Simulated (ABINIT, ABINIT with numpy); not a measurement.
# C (Diamond): electron–phonon self-energy of the band edges in ABINIT, part 3 of 4

How far do phonons shift the band edges of C (Diamond), and how fast does the sum over wavevectors converge?

ABINIT 10.8.3; DFT PBE, scalar-relativistic, plane waves, PseudoDojo norm-conserving pseudopotentials.

So far. Step 9 (Bands for the sum, k-mesh 32×32×32): Against step 4 (now k-mesh 32×32×32), the gap on the mesh of this run goes from 4.49 eV to 4.19 eV. Step 10 (Self-energy, k-mesh 32×32×32, fine mesh 32×32×32): On the mass shell the zero-point shift moves by +0 meV from the mesh before.

## Step 11: Self-energy on 32×32×32, plain treatment of q = Γ, k-mesh 32×32×32, fine mesh 32×32×32

Contents of eph_q32-nofrohl.abi:

```
# electron-phonon self-energy
optdriver 7
eph_task 4
getddb_filepath "merged_DDB"
getdvdb_filepath "merged_DVDB"
getwfk_filepath "nscf32_14o_WFK"
getpot_filepath "gso_POT"
ddb_ngqpt 4 4 4
eph_ngqpt_fine 32 32 32
eph_stern 1
eph_intmeth 1
zcut 0.01 eV
tmesh 0.0 100.0 9
gw_qprange 0
symsigma 1
eph_frohl_ntheta 0
nfreqsp 241
freqspmax 2.4 eV
prtphdos 0
mixprec 1
boxcutmin 1.1
tolwfr 1.0d-14

# basis, mesh and filling
ecut 41.0
ngkpt 32 32 32
nshiftk 1
shiftk 0.0 0.0 0.0
istwfk *1
occopt 1
nband 14
nstep 100
diemac 9.0
prtebands 0
prtgsr 0

# cell and atoms
acell 4.766014085 4.766014085 4.766014085
rprim 
    -0.7071067812 0.0 0.7071067812
    0.0 0.7071067812 0.7071067812
    -0.7071067812 0.7071067812 0.0
ntypat 1
znucl 6
natom 2
typat 1 1
xred 
    0.5 0.5 0.5
    0.25 0.25 0.25
pp_dirpath "./pseudo"
pseudos "C.upf"
```

Started as:

```sh
OMP_NUM_THREADS=1 mpirun -n 4 abinit eph_q32-nofrohl.abi > eph_q32-nofrohl.log
```

The log of the run:

```text
- input  file    -> eph_q32-nofrohl.abi
- output file    -> eph_q32-nofrohl.abo
- root for input  files -> eph_q32-nofrohli
- root for output files -> eph_q32-nofrohlo

 Symmetries : space group Fd -3 m (#227); Bravais cF (face-center cubic)
================================================================================
 Values of the parameters that define the memory need of the present run
     intxc =       0    ionmov =       0      iscf =       7    lmnmax =       4
     lnmax =       4     mgfft =      16  mpssoang =       2    mqgrid =    3001
[...]
tolwfr      1.00000000E-14
            tmesh      0.00000000E+00  1.00000000E+02  9.00000000E+00
            typat      1  1
           xangst     -1.7833699988E+00  1.7833699988E+00  1.7833699988E+00
[...]
xcart     -3.3700808788E+00  3.3700808788E+00  3.3700808788E+00
                      -1.6850404394E+00  1.6850404394E+00  1.6850404394E+00
             xred      5.0000000000E-01  5.0000000000E-01  5.0000000000E-01
                       2.5000000000E-01  2.5000000000E-01  2.5000000000E-01
             zcut      3.67493222E-04 Hartree
            znucl        6.00000

================================================================================
```

Run time: 5.1 min. Hardware: 4 MPI ranks of Intel Xeon at 2.80GHz (Skylake/Cascade Lake), shared host; peak memory 0.19 GiB.

Bands 1 to 4 are filled; E_QP and Z are left blank where the level sits near a pole and the linearised equation fails. Self energy, by row:

```
T (K)     k1     k2  k3  band  E_KS (eV)  E_QP (eV)  E_QP - E_KS (eV)  Re Sigma(E_KS) (eV)  Im Sigma(E_KS) (eV)      Z  Fan-Migdal (eV)  Debye-Waller (eV)
    0      0      0   0     2      10.29      10.41             0.119                 0.13               -0.001   0.91           -1.599               1.73
    0      0      0   0     3      10.29      10.41             0.119                 0.13               -0.001   0.91           -1.599               1.73
    0      0      0   0     4      10.29      10.41             0.119                 0.13               -0.001   0.91           -1.599               1.73
    0      0      0   0     5      15.92          -                 -               -0.309               -0.164      -           -1.905              1.596
    0      0      0   0     6      15.92          -                 -               -0.309               -0.164      -           -1.905              1.596
    0      0      0   0     7      15.92          -                 -               -0.309               -0.164      -           -1.905              1.596
  300      0      0   0     2      10.29      10.41             0.119                0.132               -0.001  0.901           -1.815              1.948
  300      0      0   0     3      10.29      10.41             0.119                0.132               -0.001  0.901           -1.815              1.948
  300      0      0   0     4      10.29      10.41             0.119                0.132               -0.001  0.901           -1.815              1.948
  300      0      0   0     5      15.92          -                 -               -0.316               -0.173      -           -2.112              1.796
  300      0      0   0     6      15.92          -                 -               -0.316               -0.173      -           -2.112              1.796
  300      0      0   0     7      15.92          -                 -               -0.316               -0.173      -           -2.112              1.796
  600      0      0   0     2      10.29      10.42             0.126                0.149               -0.002  0.845           -2.475              2.624
  600      0      0   0     3      10.29      10.42             0.126                0.149               -0.002  0.845           -2.475              2.624
  600      0      0   0     4      10.29      10.42             0.126                0.149               -0.002  0.845           -2.475              2.624
  600      0      0   0     5      15.92          -                 -               -0.359               -0.215      -           -2.779               2.42
  600      0      0   0     6      15.92          -                 -               -0.359               -0.215      -           -2.779               2.42
  600      0      0   0     7      15.92          -                 -               -0.359               -0.215      -           -2.779               2.42
    0  0.375  0.375   0     3      4.538          -                 -               -0.017               -0.102      -           -1.293              1.276
    0  0.375  0.375   0     4      4.538          -                 -               -0.017               -0.102      -           -1.293              1.276
    0  0.375  0.375   0     5      14.48       14.3            -0.181               -0.199               -0.001  0.906            -0.73               0.53
  300  0.375  0.375   0     3      4.538          -                 -               -0.015               -0.106      -           -1.451              1.436
  300  0.375  0.375   0     4      4.538          -                 -               -0.015               -0.106      -           -1.451              1.436
  300  0.375  0.375   0     5      14.48       14.3            -0.184               -0.205               -0.001  0.898           -0.802              0.597
  600  0.375  0.375   0     3      4.538          -                 -               -0.011               -0.127      -           -1.946              1.935
  600  0.375  0.375   0     4      4.538          -                 -               -0.011               -0.127      -           -1.946              1.935
  600  0.375  0.375   0     5      14.48      14.27            -0.215               -0.243               -0.003  0.883           -1.047              0.804
```

Non-adiabatic Allen-Heine-Cardona theory, fixed cell. The shift of the fundamental gap, on the mass shell by temperature:

| temperature (K) | shift of the fundamental gap, on the mass shell (meV) |
| --- | --- |
| 0 | -329 |
| 100 | -331 |
| 200 | -332 |
| 300 | -337 |
| 400 | -350 |
| 500 | -368 |
| 600 | -392 |
| 700 | -420 |
| 800 | -452 |

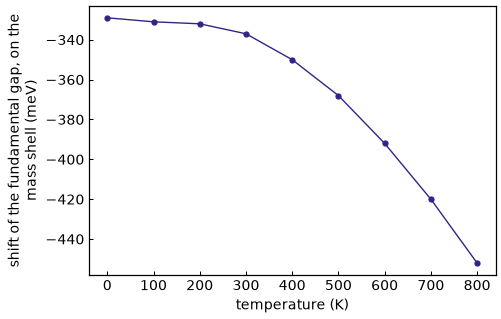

Shift of the fundamental gap, on the mass shell, plotted against temperature.

This run: without the zone-centre correction, so q = Γ counts as a plain point of the mesh.

## Step 12: Convergence with the mesh

This step: DFT PBE, scalar-relativistic, plane waves, PseudoDojo norm-conserving pseudopotentials (ABINIT with numpy post-processing).

Hardware: a CPU of Intel Xeon at 2.80GHz (Skylake/Cascade Lake), shared host.

Fundamental gap on each mesh; potentials interpolated from the coarse mesh. Series, by row:

```
mesh of the sum  Kohn-Sham gap (eV)  zero-point shift, linearised quasiparticle equation (meV)  zero-point shift on the mass shell (meV)  the same without the zone-centre correction (meV)  shift at 300 K on the mass shell (meV)  CPU time with the phonons (s)
          4x4x4                4.49                                                       -242                                      -486                                               -588                                    -491                           2104
          8x8x8                4.19                                                       -284                                      -330                                               -343                                    -337                           2140
       16x16x16                4.19                                                       -297                                      -329                                               -331                                    -336                           2359
       24x24x24                4.19                                                       -299                                      -329                                               -329                                    -337                           2872
       32x32x32                4.19                                                       -300                                      -329                                               -329                                    -337                           3835
```

## Step 13: Self-energy on 4×4×4, broadening 1 meV, zcut 0.001 eV

This step: DFT PBE, scalar-relativistic, plane waves, PseudoDojo norm-conserving pseudopotentials (ABINIT 10.8.3).

eph_q4-zcut1.abi, as its differences from eph_q32-nofrohl.abi of step 11:

```diff
@@ -5,9 +5,9 @@
 getdvdb_filepath "merged_DVDB"
-getwfk_filepath "nscf32_14o_WFK"
+getwfk_filepath "nscf4_14o_WFK"
 getpot_filepath "gso_POT"
 ddb_ngqpt 4 4 4
-eph_ngqpt_fine 32 32 32
+eph_ngqpt_fine 4 4 4
 eph_stern 1
 eph_intmeth 1
-zcut 0.01 eV
+zcut 0.001 eV
 tmesh 0.0 100.0 9
@@ -15,3 +15,3 @@
 symsigma 1
-eph_frohl_ntheta 0
+eph_frohl_ntheta 12
 nfreqsp 241
@@ -25,3 +25,3 @@
 ecut 41.0
-ngkpt 32 32 32
+ngkpt 4 4 4
 nshiftk 1
```

Started as:

```sh
OMP_NUM_THREADS=1 mpirun -n 4 abinit eph_q4-zcut1.abi > eph_q4-zcut1.log
```

The log of the run:

```text
- input  file    -> eph_q4-zcut1.abi
- output file    -> eph_q4-zcut1.abo
- root for input  files -> eph_q4-zcut1i
- root for output files -> eph_q4-zcut1o

 Symmetries : space group Fd -3 m (#227); Bravais cF (face-center cubic)
================================================================================
 Values of the parameters that define the memory need of the present run
     intxc =       0    ionmov =       0      iscf =       7    lmnmax =       4
     lnmax =       4     mgfft =      16  mpssoang =       2    mqgrid =    3001
[...]
tolwfr      1.00000000E-14
            tmesh      0.00000000E+00  1.00000000E+02  9.00000000E+00
            typat      1  1
           xangst     -1.7833699988E+00  1.7833699988E+00  1.7833699988E+00
[...]
xcart     -3.3700808788E+00  3.3700808788E+00  3.3700808788E+00
                      -1.6850404394E+00  1.6850404394E+00  1.6850404394E+00
             xred      5.0000000000E-01  5.0000000000E-01  5.0000000000E-01
                       2.5000000000E-01  2.5000000000E-01  2.5000000000E-01
             zcut      3.67493222E-05 Hartree
            znucl        6.00000

================================================================================
```

The job ended after 3.8 s (4 MPI ranks; peak memory 0.08 GiB; 14 s of CPU time).

Numbers from this step:

```
Kohn–Sham gap                      : 4.49 eV
zero-point shift, linearised       : -241 meV
zero-point shift on the mass shell : -487 meV
CBM k                              : 0.25, 0.25, 0
valence shift                      : 112 meV, on the mass shell, 0 K
conduction shift                   : -375 meV, on the mass shell, 0 K
Z of the valence top               : 0.598
Z of the conduction bottom         : 0.464
gap shift at 300 K                 : -492 meV
```

Bands 1 to 4 are filled; E_QP and Z are left blank where the level sits near a pole and the linearised equation fails. Self energy, by row:

```csv
T (K),k1,k2,k3,band,E_KS (eV),E_QP (eV),E_QP - E_KS (eV),Re Sigma(E_KS) (eV),Im Sigma(E_KS) (eV),Z,Fan-Migdal (eV),Debye-Waller (eV)
0,0,0,0,2,10.29,10.36,0.067,0.112,0,0.598,-1.557,1.668
0,0,0,0,3,10.29,10.36,0.067,0.112,0,0.598,-1.557,1.668
0,0,0,0,4,10.29,10.36,0.067,0.112,0,0.598,-1.557,1.668
0,0,0,0,5,15.92,15.78,-0.136,-0.261,0,0.52,-1.8,1.539
0,0,0,0,6,15.92,15.78,-0.136,-0.261,0,0.52,-1.8,1.539
0,0,0,0,7,15.92,15.78,-0.136,-0.261,0,0.52,-1.8,1.539
300,0,0,0,2,10.29,10.36,0.067,0.112,0,0.597,-1.673,1.786
300,0,0,0,3,10.29,10.36,0.067,0.112,0,0.597,-1.673,1.786
300,0,0,0,4,10.29,10.36,0.067,0.112,0,0.597,-1.673,1.786
300,0,0,0,5,15.92,15.78,-0.137,-0.266,0,0.516,-1.913,1.647
300,0,0,0,6,15.92,15.78,-0.137,-0.266,0,0.516,-1.913,1.647
300,0,0,0,7,15.92,15.78,-0.137,-0.266,0,0.516,-1.913,1.647
600,0,0,0,2,10.29,10.37,0.072,0.125,0,0.574,-2.19,2.314
600,0,0,0,3,10.29,10.37,0.072,0.125,0,0.574,-2.19,2.314
600,0,0,0,4,10.29,10.37,0.072,0.125,0,0.574,-2.19,2.314
600,0,0,0,5,15.92,-,-,-0.315,-0.001,-,-2.45,2.135
600,0,0,0,6,15.92,-,-,-0.315,-0.001,-,-2.45,2.135
600,0,0,0,7,15.92,-,-,-0.315,-0.001,-,-2.45,2.135
0,0.25,0.25,0,3,6.162,-,-,0.191,-0.001,-,-1.125,1.316
0,0.25,0.25,0,4,6.162,-,-,0.191,-0.001,-,-1.125,1.316
0,0.25,0.25,0,5,14.78,-,-,-0.375,-0.001,-,-1.23,0.855
300,0.25,0.25,0,3,6.162,-,-,0.194,-0.001,-,-1.214,1.408
300,0.25,0.25,0,4,6.162,-,-,0.194,-0.001,-,-1.214,1.408
300,0.25,0.25,0,5,14.78,-,-,-0.38,-0.001,-,-1.294,0.915
600,0.25,0.25,0,3,6.162,-,-,0.213,-0.001,-,-1.612,1.825
600,0.25,0.25,0,4,6.162,-,-,0.213,-0.001,-,-1.612,1.825
600,0.25,0.25,0,5,14.78,-,-,-0.421,-0.001,-,-1.607,1.186
```

Non-adiabatic Allen-Heine-Cardona theory, fixed cell. Table of shift of the fundamental gap, on the mass shell by temperature:

```
temperature (K)  shift of the fundamental gap, on the mass shell (meV)
              0                                                   -487
            100                                                   -487
            200                                                   -488
            300                                                   -492
            400                                                   -504
            500                                                   -522
            600                                                   -546
            700                                                   -575
            800                                                   -609
```

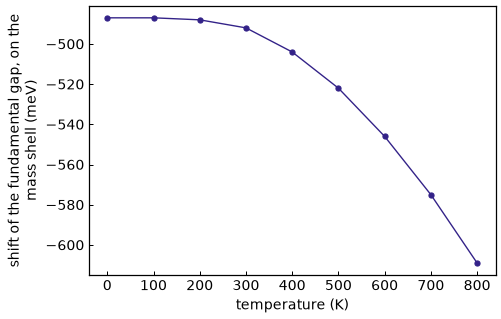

Shift of the fundamental gap, on the mass shell against temperature.

This run: changed: zcut 0.001 eV.

Side by side:

```
                                      quantity  this run  reference run on the same mesh  difference
      zero-point shift on the mass shell (meV)      -487                            -486          -1
conduction shift (meV, on the mass shell, 0 K)      -375                            -374          -1
                      gap shift at 300 K (meV)      -492                            -491          -1
```

(Continued in part 4 of 4.)

[Launcher and loader lines and one remark on files are left out of these logs.]

[Logs are printed without paths, hosts, clocks, repeated set-up lines and the standing remarks that a program may print on its own settings, such as how far it seeks lower states.]

[Hosts, paths, dates, database ids (printed as entryN), source tags and the programs' standing remarks are cut or masked in the printed files.]
